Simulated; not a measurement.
## Run report: CdAg, elastic-constant calculation

System: CdAg (Pm-3m, 2 atoms in the cell).
Method: DFT, PBEsol, PAW with the program's default frozen-core files, scalar-relativistic; elastic constants from stresses of strained cells, no spin polarisation.

The structure derives from an entry of the Crystallography Open Database. It belongs to a series of runs on one base structure; here: under 4 GPa. Figures and captions count atoms from 1; the log counts them from 0 in places.

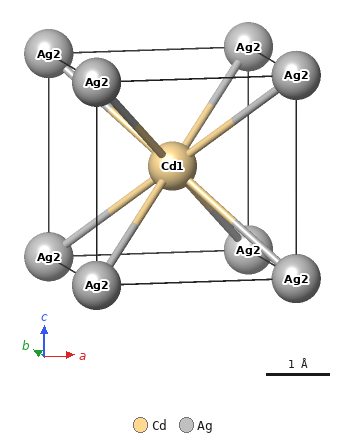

Figure 1. The structure (ball-and-stick view of the cell of the calculation, seen slightly off an axis; atoms are numbered from 1 in the order of the input). Near neighbours in the crystal (not all of them lie inside the picture): Cd has 8 Ag at 2.83 Å; Ag has 8 Cd at 2.83 Å.

## Input
```yaml
crystal:
  lattice:
    - [3.2672715824, 0.0, 0.0]
    - [0.0, 3.2672715824, 0.0]
    - [0.0, 0.0, 3.2672715824]
  atoms:
    - { symbol: Cd, position: [0.5, 0.5, 0.5] }
    - { symbol: Ag, position: [0.0, 0.0, 0.0] }
kpoints:
  mp_grid: { grid: [14, 14, 14] }
scf:
  occupations: { method: fermi_dirac, width: 0.1 }
hamiltonian:
  xc: pbesol
  pseudopotentials: { kind: paw }
elastic:
  mode: relaxed_ion
  stencil: two_point
  amplitude: 0.005
```

Run on 1 thread of Arm Neoverse V1, 24 GiB of memory available, shared host.

Run as:
```bash
dft run input.yaml --threads 1 --pin off --max-ram 3072MiB --backend cpu --events-out ev --progress --plain --runs-dir out
```

## Log
```
Engine: dft, aarch64-unknown-linux-gnu
Pseudopotentials: kind: paw
Pseudopotential: Cd, paw, valence charge 20, recommended cutoff 420 eV (normal), Cd.paw
Pseudopotential: Ag, paw, valence charge 19, recommended cutoff 420 eV (normal), Ag.paw
Functional definition: PBEsol
  exchange = pbesol_x
  correlation = pbesol_c
Crystal: 2 atoms, lattice volume = 34.878 Å³
Basis set: ecut = 420 eV, 691 PW (Γ), exchange–correlation on 48×48×48 points (8 copies of the dense FFT grid, shifted against one another)
Bands: 24, of which v1, the nominal top of the filled ones, is band 20 counted from 1 (19 counted from 0)
Symmetry: 48 space group operations
Space group: Pm-3m (ITA 221), of the structure as read, at distance tolerance 3.3e-5 Å
k-points: 120 of 2744
Non-local potential: Cd, projectors of the file, l = 0: 3, l = 1: 2, l = 2: 2, l = 3: 1
Non-local potential: Ag, projectors of the file, l = 0: 3, l = 1: 2, l = 2: 2, l = 3: 1
PAW form: soft (Blöchl's): semilocal exchange-correlation on the pseudo side does not see the compensation charge
PAW frozen core: Cd, regenerated for the run's functional, and the local potential with it (the file was generated under x = pbe(κ = 0.804, μ = 0.2195149727645171), c = pbe(β = 0.06672455060314922))
PAW frozen core: Ag, regenerated for the run's functional, and the local potential with it (the file was generated under x = pbe(κ = 0.804, μ = 0.2195149727645171), c = pbe(β = 0.06672455060314922))
PAW one-centre angular grid: Cd, 590 points (default); XC on 64 Gauss nodes
PAW one-centre angular grid: Ag, 590 points (default); XC on 64 Gauss nodes
Initial density: superposition of atomic densities (neutral atoms: chi_scale 0, normalization atom), corrected by the library's trained network
Initial wavefunctions: pseudopotential atomic-orbital guess
Functional: x = pbesol(κ = 0.804, μ = 0.12345679012345678), c = pbesol(β = 0.046)
SCF iter   1: F=—  HF=-15706.463856 eV  |F-HF|=—  |Δ(HF+E_count)|=         —  Δρ=7.23e-3  dr2=1.42e-2  ethr=1.77e-3  ⟨swp⟩=5.3  Hψ=10933  notcnv=0
preconditioner: auto → Kerker (q_TF=auto, 2.780 Å⁻¹)  [metal: Δε(μ)=0.063 eV  Ē_g=13.288 eV  σ=0.100 eV  W_gap=0.16  n_scr=18 (ndim 8)  ℏωp=30.2 eV  f_vac=0.000  D(μ)=0.42/eV (n_scr^D=0)]
SCF iter   2: F=—  HF=-15706.460141 eV  |F-HF|=—  |Δ(HF+E_count)|=   3.71e-3  Δρ=2.12e-3  dr2=1.05e-3  ethr=3.63e-5  ⟨swp⟩=2.7  Hψ=5514  notcnv=0
SCF iter   3: F=—  HF=-15706.459885 eV  |F-HF|=—  |Δ(HF+E_count)|=   2.57e-4  Δρ=7.33e-4  dr2=7.01e-5  ethr=2.70e-6  ⟨swp⟩=2.5  Hψ=4485  notcnv=0  defer=2
SCF iter   4: F=—  HF=-15706.459895 eV  |F-HF|=—  |Δ(HF+E_count)|=   1.08e-5  Δρ=1.12e-4  dr2=3.15e-6  ethr=1.80e-7  ⟨swp⟩=2.9  Hψ=5421  notcnv=0  defer=2
SCF iter   5: F=—  HF=-15706.459883 eV  |F-HF|=—  |Δ(HF+E_count)|=   1.25e-5  Δρ=3.31e-5  dr2=2.15e-7  ethr=8.07e-9  ⟨swp⟩=2.6  Hψ=4765  notcnv=0  defer=2
SCF iter   6: F=—  HF=-15706.459883 eV  |F-HF|=—  |Δ(HF+E_count)|=   8.85e-9  Δρ=7.78e-6  dr2=1.87e-8  ethr=5.52e-10  ⟨swp⟩=2.9  Hψ=5562  notcnv=0  defer=2
SCF iter   7: F=—  HF=-15706.459883 eV  |F-HF|=—  |Δ(HF+E_count)|=   3.76e-9  Δρ=1.36e-6  dr2=7.99e-10  ethr=4.80e-11  ⟨swp⟩=2.0  Hψ=4111  notcnv=0  defer=2
SCF iter   8: F=—  HF=-15706.459883 eV  |F-HF|=—  |Δ(HF+E_count)|=  1.75e-10  Δρ=2.36e-7  dr2=1.76e-11  ethr=2.05e-12  ⟨swp⟩=2.1  Hψ=3631  notcnv=0  defer=2
SCF iter   9: F=—  HF=-15706.459883 eV  |F-HF|=—  |Δ(HF+E_count)|=  5.46e-12  Δρ=5.80e-8  dr2=8.74e-13  ethr=4.52e-14 (applied; sched 1.00e-12)  ⟨swp⟩=2.1  Hψ=3645  notcnv=0  defer=13
SCF iter  10: F=-15706.459883 eV  HF=-15706.459883 eV  |F-HF|=3.64e-12  |Δ(HF+E_count)|=  1.82e-12  Δρ=8.28e-9  dr2=1.96e-14  ethr=1.00e-12  ⟨swp⟩=4.3  Hψ=9379  notcnv=0
SCF 1 converged in 10 iterations: F = -15706.459883 eV  dr2 = 1.96e-14
  greatest PAW one-centre occupation: 1.001 electrons in one spin orbital (limit 2), on the Ag atom at site 1 (counted from 0), in its partial waves of l = 0
Crystal: 2 atoms, lattice volume = 34.704 Å³
Symmetry: 16 space group operations
k-points: 288 of 2744
Initial density: handed on by an earlier stage of this run
Initial wavefunctions: those handed on with the density
iter 1 solved again at ethr=3.84e-7 eV; its pass at ethr=3.10e-3 eV (dr2=1.50e-4 eV) is discarded
SCF iter   1: F=—  HF=-15706.455158 eV  |F-HF|=—  |Δ(HF+E_count)|=         —  Δρ=5.47e-4  dr2=1.26e-4  ethr=3.84e-7  ⟨swp⟩=2.0  Hψ=33204  notcnv=0  defer=10
preconditioner: auto → Kerker (q_TF=auto, 2.782 Å⁻¹)  [metal: Δε(μ)=0.052 eV  Ē_g=13.381 eV  σ=0.100 eV  W_gap=0.13  n_scr=18 (ndim 8)  ℏωp=30.2 eV  f_vac=0.000  D(μ)=0.42/eV (n_scr^D=0)]
SCF iter   2: F=—  HF=-15706.455141 eV  |F-HF|=—  |Δ(HF+E_count)|=   1.76e-5  Δρ=2.34e-4  dr2=1.86e-5  ethr=3.23e-7  ⟨swp⟩=2.0  Hψ=8214  notcnv=0  defer=10
SCF iter   3: F=—  HF=-15706.455147 eV  |F-HF|=—  |Δ(HF+E_count)|=   6.09e-6  Δρ=9.82e-5  dr2=3.03e-6  ethr=4.76e-8  ⟨swp⟩=1.3  Hψ=6991  notcnv=0  defer=10
SCF iter   4: F=—  HF=-15706.455130 eV  |F-HF|=—  |Δ(HF+E_count)|=   1.64e-5  Δρ=2.39e-5  dr2=1.30e-7  ethr=7.76e-9  ⟨swp⟩=2.4  Hψ=9870  notcnv=0  defer=10
SCF iter   5: F=—  HF=-15706.455130 eV  |F-HF|=—  |Δ(HF+E_count)|=   2.24e-8  Δρ=5.90e-6  dr2=1.35e-8  ethr=3.32e-10  ⟨swp⟩=2.0  Hψ=12171  notcnv=0  defer=10
SCF iter   6: F=—  HF=-15706.455130 eV  |F-HF|=—  |Δ(HF+E_count)|=   2.89e-9  Δρ=1.67e-6  dr2=7.99e-10  ethr=3.46e-11  ⟨swp⟩=2.0  Hψ=8664  notcnv=0  defer=10
SCF iter   7: F=—  HF=-15706.455130 eV  |F-HF|=—  |Δ(HF+E_count)|=  2.42e-10  Δρ=6.56e-7  dr2=1.56e-10  ethr=2.05e-12  ⟨swp⟩=2.0  Hψ=11525  notcnv=0  defer=10
SCF iter   8: F=—  HF=-15706.455130 eV  |F-HF|=—  |Δ(HF+E_count)|=  4.55e-11  Δρ=1.14e-7  dr2=4.88e-12  ethr=4.00e-13 (applied; sched 1.00e-12)  ⟨swp⟩=2.0  Hψ=10026  notcnv=0  defer=21
SCF iter   9: F=—  HF=-15706.455130 eV  |F-HF|=—  |Δ(HF+E_count)|=  3.64e-12  Δρ=2.39e-8  dr2=2.07e-13  ethr=1.25e-14 (applied; sched 1.00e-12)  ⟨swp⟩=2.3  Hψ=9356  notcnv=0  defer=22
SCF iter  10: F=-15706.455130 eV  HF=-15706.455130 eV  |F-HF|=1.82e-12  |Δ(HF+E_count)|=  1.82e-12  Δρ=6.13e-9  dr2=1.68e-14  ethr=1.00e-12  ⟨swp⟩=3.8  Hψ=19956  notcnv=0
SCF 2 converged in 10 iterations: F = -15706.455130 eV  dr2 = 1.68e-14
Crystal: 2 atoms, lattice volume = 35.053 Å³
Basis set: ecut = 420 eV, 707 PW (Γ), exchange–correlation on 48×48×48 points (8 copies of the dense FFT grid, shifted against one another)
iter 1 solved again at ethr=1.69e-11 eV; its pass at ethr=3.10e-3 eV (dr2=6.60e-9 eV) is discarded
SCF iter   1: F=—  HF=-15706.463945 eV  |F-HF|=—  |Δ(HF+E_count)|=         —  Δρ=7.30e-6  dr2=6.24e-9  ethr=1.69e-11  ⟨swp⟩=3.0  Hψ=36105  notcnv=0  defer=9
preconditioner: auto → Kerker (q_TF=auto, 2.777 Å⁻¹)  [metal: Δε(μ)=0.025 eV  Ē_g=13.303 eV  σ=0.100 eV  W_gap=0.06  n_scr=18 (ndim 8)  ℏωp=30.1 eV  f_vac=0.000  D(μ)=0.43/eV (n_scr^D=0)]
SCF iter   2: F=—  HF=-15706.463962 eV  |F-HF|=—  |Δ(HF+E_count)|=   1.64e-5  Δρ=3.85e-6  dr2=1.68e-9  ethr=1.60e-11  ⟨swp⟩=2.0  Hψ=9878  notcnv=0  defer=9
SCF iter   3: F=—  HF=-15706.463962 eV  |F-HF|=—  |Δ(HF+E_count)|=  7.64e-10  Δρ=7.13e-7  dr2=1.95e-10  ethr=4.32e-12  ⟨swp⟩=1.9  Hψ=11203  notcnv=0  defer=9
SCF iter   4: F=—  HF=-15706.463962 eV  |F-HF|=—  |Δ(HF+E_count)|=  2.55e-11  Δρ=2.77e-7  dr2=1.78e-11  ethr=5.00e-13 (applied; sched 1.00e-12)  ⟨swp⟩=2.0  Hψ=8183  notcnv=0  defer=20
SCF iter   5: F=—  HF=-15706.463962 eV  |F-HF|=—  |Δ(HF+E_count)|=  3.64e-12  Δρ=7.24e-8  dr2=1.80e-12  ethr=4.56e-14 (applied; sched 1.00e-12)  ⟨swp⟩=2.9  Hψ=12647  notcnv=0  defer=22
SCF iter   6: F=-15706.463962 eV  HF=-15706.463962 eV  |F-HF|=0.00e0  |Δ(HF+E_count)|=  1.82e-12  Δρ=2.10e-8  dr2=6.87e-14  ethr=1.00e-12  ⟨swp⟩=2.2  Hψ=24240  notcnv=0
SCF 3 converged in 6 iterations: F = -15706.463962 eV  dr2 = 6.87e-14
Symmetry: 8 space group operations
k-points: 456 of 2744
iter 1 solved again at ethr=7.62e-8 eV; its pass at ethr=3.10e-3 eV (dr2=2.97e-5 eV) is discarded
SCF iter   1: F=—  HF=-15706.459679 eV  |F-HF|=—  |Δ(HF+E_count)|=         —  Δρ=1.36e-4  dr2=2.01e-6  ethr=7.62e-8  ⟨swp⟩=2.0  Hψ=51783  notcnv=0  defer=10
preconditioner: auto → Kerker (q_TF=auto, 2.780 Å⁻¹)  [metal: Δε(μ)=0.020 eV  Ē_g=13.344 eV  σ=0.100 eV  W_gap=0.05  n_scr=18 (ndim 8)  ℏωp=30.2 eV  f_vac=0.000  D(μ)=0.43/eV (n_scr^D=0)]
SCF iter   2: F=—  HF=-15706.459677 eV  |F-HF|=—  |Δ(HF+E_count)|=   1.74e-6  Δρ=7.71e-5  dr2=6.98e-7  ethr=5.16e-9  ⟨swp⟩=1.1  Hψ=10945  notcnv=0  defer=10
SCF iter   3: F=—  HF=-15706.459677 eV  |F-HF|=—  |Δ(HF+E_count)|=   3.27e-8  Δρ=7.82e-6  dr2=1.43e-8  ethr=1.79e-9  ⟨swp⟩=2.4  Hψ=17140  notcnv=0  defer=10
SCF iter   4: F=—  HF=-15706.459677 eV  |F-HF|=—  |Δ(HF+E_count)|=  8.09e-10  Δρ=1.80e-6  dr2=9.48e-10  ethr=3.68e-11  ⟨swp⟩=2.4  Hψ=18794  notcnv=0  defer=10
SCF iter   5: F=—  HF=-15706.459677 eV  |F-HF|=—  |Δ(HF+E_count)|=  2.60e-10  Δρ=7.20e-7  dr2=1.35e-10  ethr=2.43e-12  ⟨swp⟩=2.0  Hψ=18777  notcnv=0  defer=10
SCF iter   6: F=—  HF=-15706.459677 eV  |F-HF|=—  |Δ(HF+E_count)|=  4.18e-11  Δρ=1.47e-7  dr2=4.67e-12  ethr=3.47e-13 (applied; sched 1.00e-12)  ⟨swp⟩=2.0  Hψ=18699  notcnv=0  defer=31
SCF iter   7: F=—  HF=-15706.459677 eV  |F-HF|=—  |Δ(HF+E_count)|=  1.82e-12  Δρ=5.37e-8  dr2=6.40e-13  ethr=1.20e-14 (applied; sched 1.00e-12)  ⟨swp⟩=2.0  Hψ=17450  notcnv=0  defer=34
SCF iter   8: F=-15706.459677 eV  HF=-15706.459677 eV  |F-HF|=0.00e0  |Δ(HF+E_count)|=  1.82e-12  Δρ=1.22e-8  dr2=1.74e-14  ethr=1.00e-12  ⟨swp⟩=4.0  Hψ=35341  notcnv=0
SCF 4 converged in 8 iterations: F = -15706.459677 eV  dr2 = 1.74e-14
iter 1 solved again at ethr=3.98e-12 eV; its pass at ethr=3.10e-3 eV (dr2=1.55e-9 eV) is discarded
SCF iter   1: F=—  HF=-15706.459662 eV  |F-HF|=—  |Δ(HF+E_count)|=         —  Δρ=2.41e-6  dr2=1.55e-9  ethr=3.98e-12  ⟨swp⟩=2.9  Hψ=56553  notcnv=0  defer=3
preconditioner: auto → Kerker (q_TF=auto, 2.780 Å⁻¹)  [metal: Δε(μ)=0.019 eV  Ē_g=13.344 eV  σ=0.100 eV  W_gap=0.05  n_scr=18 (ndim 8)  ℏωp=30.2 eV  f_vac=0.000  D(μ)=0.43/eV (n_scr^D=0)]
SCF iter   2: F=—  HF=-15706.459677 eV  |F-HF|=—  |Δ(HF+E_count)|=   1.49e-5  Δρ=1.55e-6  dr2=7.25e-10  ethr=3.98e-12  ⟨swp⟩=2.0  Hψ=19586  notcnv=0  defer=3
SCF iter   3: F=—  HF=-15706.459677 eV  |F-HF|=—  |Δ(HF+E_count)|=  1.29e-10  Δρ=4.29e-7  dr2=5.23e-11  ethr=1.86e-12  ⟨swp⟩=1.6  Hψ=13073  notcnv=0  defer=3
SCF iter   4: F=—  HF=-15706.459677 eV  |F-HF|=—  |Δ(HF+E_count)|=  1.27e-11  Δρ=1.93e-7  dr2=4.01e-12  ethr=1.34e-13 (applied; sched 1.00e-12)  ⟨swp⟩=2.0  Hψ=13555  notcnv=0  defer=32
SCF iter   5: F=—  HF=-15706.459677 eV  |F-HF|=—  |Δ(HF+E_count)|=  7.28e-12  Δρ=4.27e-8  dr2=3.36e-13  ethr=1.03e-14 (applied; sched 1.00e-12)  ⟨swp⟩=2.6  Hψ=18717  notcnv=0  defer=33
SCF iter   6: F=-15706.459677 eV  HF=-15706.459677 eV  |F-HF|=3.64e-12  |Δ(HF+E_count)|=    0.00e0  Δρ=1.07e-8  dr2=1.50e-14  ethr=1.00e-12  ⟨swp⟩=3.7  Hψ=31044  notcnv=0
SCF 5 converged in 6 iterations: F = -15706.459677 eV  dr2 = 1.50e-14
SCF converged after 10 iterations
Free energy (F): -15706.459883 eV
Harris-Foulkes:  -15706.459883 eV  (|F-HF|=3.64e-12)
Internal energy: -15706.445264 eV  (E = F + TS)
E sigma→0 (E₀):  -15706.452574 eV
Entropy (-TS):   -0.014619 eV (-7.309 meV/atom)
Fermi energy:    17.928965 eV
--- Per-component energies (eV) ---
  E_band       = -564.003309
  E_kinetic    = 1033.429035
  E_local      = -4789.498424  (includes V_loc(G=0)·N_el)
  E_nonlocal   = 117.284673
  E_hartree    = 2240.047437
  E_xc         = -360.819281
  E_vxc        = -457.673011  (∫ρ·V_xc dr)
  E_paw        = -7846.492706  (= ΣΔE_a)
  E_vpaw       = -947.640756  (= ΣTr[D̂ρ^β])
  E_aug_tail   = 0.000297  (compensation charges beyond the density's cutoff)
  E_ewald      = -6101.060993
  E_core_change = 0.664699  (= ΣΔE_core)
  E_smearing   = -0.014619  (= −TS)
  E_closure    = 0.000000  (closes the sum)
  Σ components = -15706.459883   (vs F -15706.459883, Δ=0.00e0)
--- Forces (eV/Å), atoms counted from 1 ---
  atom   1  Cd     0.00000000    -0.00000000    -0.00000000
  atom   2  Ag    -0.00000000     0.00000000     0.00000000
  max |Σ_I F_I| component: 9.85e-29 eV/Å
--- Stress (GPa, compression-positive) ---
        4.049079      -0.000000       0.000000
        0.000000       4.049079       0.000000
        0.000000       0.000000       4.049079
  P = ⅓ Tr σ = 4.0491 GPa (40.491 kbar)
--- Band table (eV; the first three rows and the last of 120) ---
  k-point 0: bands = ["-84.9423", "-74.6325", "-46.0198", "-46.0198", "-46.0198", "-38.1239", "-38.1239", "-38.1239", "8.2931", "8.2931", "8.6244", "9.1232", "9.1232", "9.1232", "12.5536", "12.5536", "13.5283", "13.5283", "13.5283", "22.9922", "22.9922", "22.9922", "28.2405", "29.1251"]
  k-point 1: bands = ["-84.9423", "-74.6324", "-46.0204", "-46.0198", "-46.0198", "-38.1249", "-38.1239", "-38.1239", "8.3065", "8.3237", "8.7079", "9.1163", "9.1163", "9.1307", "12.5387", "12.5721", "13.4841", "13.4841", "13.5178", "22.3502", "23.1445", "23.1445", "28.4772", "29.1363"]
  k-point 2: bands = ["-84.9422", "-74.6323", "-46.0218", "-46.0197", "-46.0197", "-38.1277", "-38.1238", "-38.1238", "8.3445", "8.4047", "8.9616", "9.0970", "9.0970", "9.1520", "12.4963", "12.6252", "13.3641", "13.3641", "13.4881", "20.9762", "23.5878", "23.5878", "28.5895", "29.1707"]
  k-point 119: bands = ["-84.9409", "-74.6300", "-46.0287", "-46.0287", "-46.0287", "-38.1405", "-38.1405", "-38.1405", "8.5756", "8.5756", "8.5756", "9.6017", "9.6017", "11.8553", "11.8553", "11.8553", "13.8105", "13.8105", "20.5548", "22.1852", "22.1852", "22.1852", "22.3896", "22.3896"]
--- Elastic constants: 2 strain directions × 2 members + reference (group order 48) ---
  dense FFT box of the reference and of every strained cell: 24×24×24
  strains applied: 11, 23; error gains: componentwise 1.00 (the most a stress slope's error grows in a printed constant), spectral 1.73 (1 for all six strains in a standard setting)
  C = ∂σ_k/∂η_j (tension-positive GPa; Voigt order 11 22 33 23 13 12):
       123.764    116.869    116.869     -0.000     -0.000     -0.000
       116.869    123.764    116.869     -0.000     -0.000     -0.000
       116.869    116.869    123.764     -0.000     -0.000     -0.000
         0.000      0.000     -0.000     73.839      0.000     -0.000
         0.000      0.000     -0.000      0.000     73.839      0.000
         0.000     -0.000      0.000      0.000     -0.000     73.839
  reference stress σ⁰ (GPa):     -4.049     -4.049     -4.049     -0.000     -0.000      0.000
  C* (energy form; C + prestress term) asymmetry max|C*_kj − C*_jk| = 1.421e-14 GPa — a small one proves nothing (zero by symmetry where the batch's group is 432, −43m or m−3m); a large one is finite-difference/SCF noise where every solve meets its electron count
  moduli (Voigt/Reuss/Hill, GPa): K = 119.17/119.17/119.17   G = 45.68/8.06/26.87   E = 74.97   ν = 0.395
  mechanically stable: yes (min eigenvalue of sym C = 6.90 GPa)
  strain η (Voigt 11):  stress-route row diagonal C_11 = 123.76 GPa, energy-path curvature d²(F+E_count+ΔE)/dδ²/Ω₀ = 123.73 GPa
         δ    σ_11 (GPa)             F (eV)   n_scf  n_hpsi   n_pw
    -5.000e-3      -4.6862      -15706.4551304      10  133955    703   relax 0 steps, max|allowed force component| 1.58e-30 eV/Å
     5.000e-3      -3.4485      -15706.4639615       6  106228    711   relax 0 steps, max|allowed force component| 4.80e-28 eV/Å
  strain η (Voigt 23):  stress-route row diagonal C_44 = 73.84 GPa, energy-path curvature d²(F+E_count+ΔE)/dδ²/Ω₀ = 75.87 GPa
         δ    σ_23 (GPa)             F (eV)   n_scf  n_hpsi   n_pw
    -5.000e-3      -0.3692      -15706.4596771       8  195219    711   relax 0 steps, max|allowed force component| 7.89e-31 eV/Å
     5.000e-3       0.3692      -15706.4596771       6  158822    711   relax 0 steps, max|allowed force component| 4.73e-30 eV/Å
```

## File elastic.tsv
```
# convention: tension-positive GPa; Voigt order 11 22 33 23 13 12; engineering shear strains; stresses and constants hold the Pulay correction, whose part of sigma0, of c and of each member's stress the lines and columns named pulay_correction_..._gpa give (of
# sigma0_gpa = -4.0490794759e0 -4.0490794759e0 -4.0490794759e0 -0.0000000000e0 -4.6322223661e-17 0.0000000000e0
# pulay_correction_sigma0_gpa = -4.9651638716e-2 -4.9651638716e-2 -4.9651638716e-2 -0.0000000000e0 -0.0000000000e0 5.6545683180e-21
# c_energy_asymmetry_gpa = 1.4210854715e-14
# group_order = 48
# error_gain_componentwise = 1.0000000000e0	error_gain_spectral = 1.7320508076e0
# k_voigt_gpa = 1.1916726895e2	k_reuss_gpa = 1.1916726895e2	k_hill_gpa = 1.1916726895e2
# g_voigt_gpa = 4.5682794661e1	g_reuss_gpa = 8.0555385058e0	g_hill_gpa = 2.6869166583e1
# youngs_gpa = 7.4972692524e1	poisson = 3.9514361734e-1
# min_eigenvalue_gpa = 6.8958116608e0	stable = true
# k	c_k1_gpa	c_k2_gpa	c_k3_gpa	c_k4_gpa	c_k5_gpa	c_k6_gpa	c_energy_k1_gpa	c_energy_k2_gpa	c_energy_k3_gpa	c_energy_k4_gpa	c_energy_k5_gpa	c_energy_k6_gpa	pulay_correction_c_k1_gpa	pulay_correction_c_k2_gpa	pulay_correction_c_k3_gpa	pulay_correction_c_k4_gpa	pu
```

## Key numbers

```json
{"quantity": "outcome", "value": "converged"}
{"quantity": "space group (tolerance 0.01 Å)", "value": "Pm-3m (221)"}
{"quantity": "electrons treated", "value": "39"}
{"quantity": "free energy", "value": "−15706.4599 eV"}
{"quantity": "Fermi energy", "value": "17.929 eV"}
{"quantity": "pressure", "value": "4.05 GPa"}
{"quantity": "largest force (length of the vector)", "value": "under 0.001 eV/Å"}
{"quantity": "wall time", "value": "65 s"}
{"quantity": "peak memory", "value": "0.57 GiB"}
```
